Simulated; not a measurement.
**CClFSi: single-point calculation**

- system: CClFSi
- method: RKS PBE0-D4/def2-TZVPP

The geometry comes from this level: PBE0-D4/def2-TZVP.

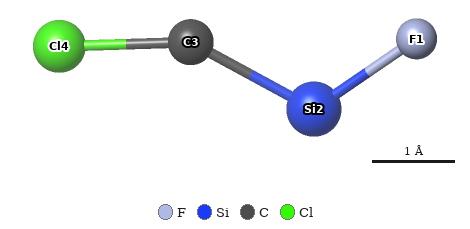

Fig. 1: The structure (ball-and-stick view, seen at a tilt; atoms are numbered from 1 in the order of the input).

## Input file
```yaml
crystal:
  periodic: [false, false, false]
  atoms:
    - {symbol: F, position_ang: [-0.303827, 0.275792, 2.105111]}
    - {symbol: Si, position_ang: [-0.473404, -0.560784, 0.747929]}
    - {symbol: C, position_ang: [0.237763, 0.182413, -0.629330]}
    - {symbol: Cl, position_ang: [0.539468, 0.102579, -2.223710]}
basis:
  gaussian: {orbitals: def2-TZVPP}
hamiltonian: {xc: pbe0, dispersion: d4}
output: {orbitals: {seedname: orbitals}}
```

Hardware: 2 threads of Arm Neoverse V2, 23 GiB of memory available, shared host.

Command:
```bash
dft run in.yaml --threads 2 --pin off --events-out ev --progress --plain --max-ram 4352MiB
```

## Log
```
Functional definition: PBE0
  name "PBE0"
  cite "Adamo & Barone, J. Chem. Phys. 110, 6158 (1999) doi:10.1063/1.478522"
  cite "Perdew, Burke & Ernzerhof, Phys. Rev. Lett. 77, 3865 (1996) doi:10.1103/PhysRevLett.77.3865"
  parent pbe
  parameter a = 0.25
  parameter kappa = 0.804
  parameter beta = 0.06672455060314922
  exchange = (1 - a)*pbe_x(kappa = kappa, mu = beta*pi^2/3) + a*exact_x
  correlation = pbe_c(beta = beta)
952 factors; their error is unknown
mean field evaluation 1: about -24136.3948 eV, gradient 5.2e1 eV
mean field evaluation 2: about -24115.9235 eV, gradient 9.3e1 eV
mean field evaluation 4: about -24142.0284 eV, gradient 9.3e0 eV
mean field evaluation 8: about -24142.2453 eV, gradient 6.4e-2 eV
mean field evaluation 16: about -24142.3087 eV, gradient 5.6e-5 eV
mean field -24142.30873927 eV, -887.2134819237 hartree, gradient 5.6e-5 eV, S^2 0.000000; 0 other end points of the search recorded, 0 dependent functions left out
reference -24142.30876259 eV, -887.2134827804 hartree; 23, 23 occupied and 123, 123 virtual orbitals, 952 factors
Total energy: -24142.39333202 eV, -887.2165906498 hartree
```

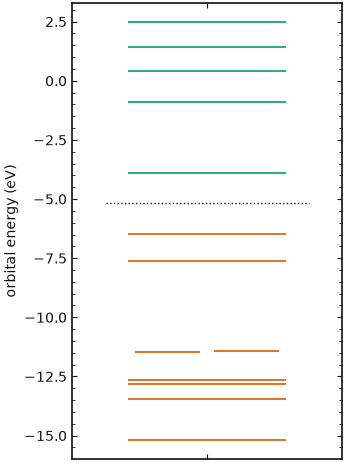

Fig. 2: Orbital energies near the frontier; the dotted line parts filled from empty levels, and levels within 0.02 eV of each other stand side by side. Highest filled −6.48 eV, lowest empty −3.88 eV, 2.60 eV apart.

## Results in brief

```tsv
quantity	value
outcome	converged
total energy	−24142.3933 eV
mean-field energy	−24142.3088 eV
dispersion energy	−0.0846 eV
SCF solution under orbital rotations	stable
HOMO	−6.48 eV
LUMO	−3.88 eV
wall time	1.4 s (CPU time 2.7 s)
peak memory	0.27 GiB
```
